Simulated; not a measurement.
# Vibrational spectrum of crystalline NbH₂

NbH₂, cubic, space group Fm3̄m (No. 225); a = 4.518 Å. The phonons were computed with PBEsol by density-functional perturbation theory on 4 × 4 × 4 wavevectors (a plane-wave cutoff of 420 eV and 16 × 16 × 16 k-points), at the computed lattice constants. Acoustic and optical branches have colours of their own. The density of states is smoothed a little.

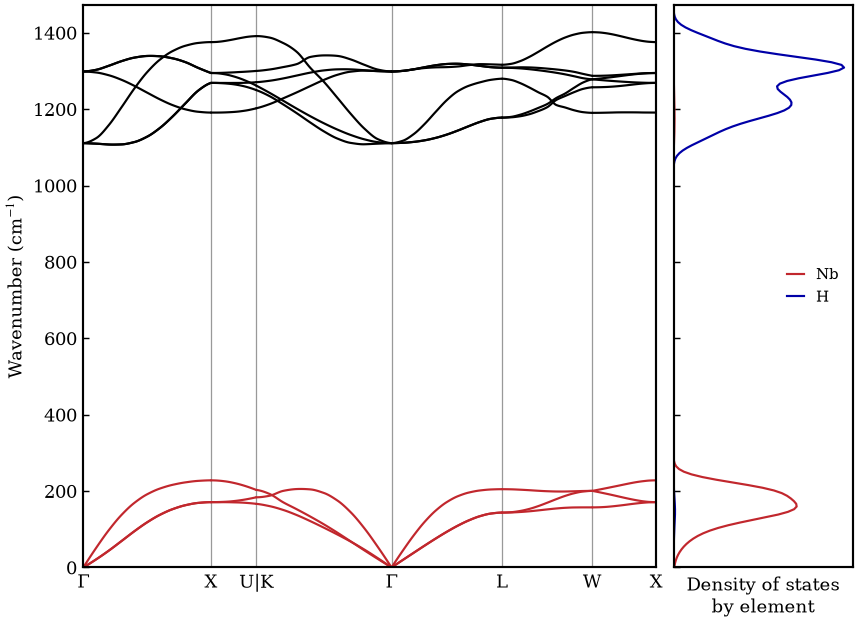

The highest frequency on these lines is 1402 cm⁻¹, at W. Between 228 and 1107 cm⁻¹ there are no modes; this gap parts the acoustic from the optical branches. Under the gap Nb carries nearly 100 % of the kinetic energy, over it H carries nearly 100 %. Half of the modes lie below 1207 cm⁻¹, and the density of states is highest near 1309 cm⁻¹. With these modes the heat capacity at 300 K is 37 % of the Dulong–Petit value.

| point | frequencies (cm⁻¹) |
| --- | --- |
| Γ | 0.0 (3×), 1111 (3×), 1298 (3×) |
| X | 171 (2×), 228, 1191, 1269 (2×), 1295 (2×), 1376 |
| U, K | 167, 184, 203, 1202, 1250, 1262, 1270, 1300, 1391 |
| L | 144 (2×), 205, 1178 (2×), 1280, 1308 (2×), 1316 |
| W | 157, 200 (2×), 1190, 1257, 1278 (2×), 1287, 1402 |

The run (DFPT phonons, PBEsol, NbH2, 3 atoms, k-mesh 16×16×16, cutoff 420 eV, q-mesh 4×4×4) took 3 min on 4 threads of Arm Neoverse V2, shared host.
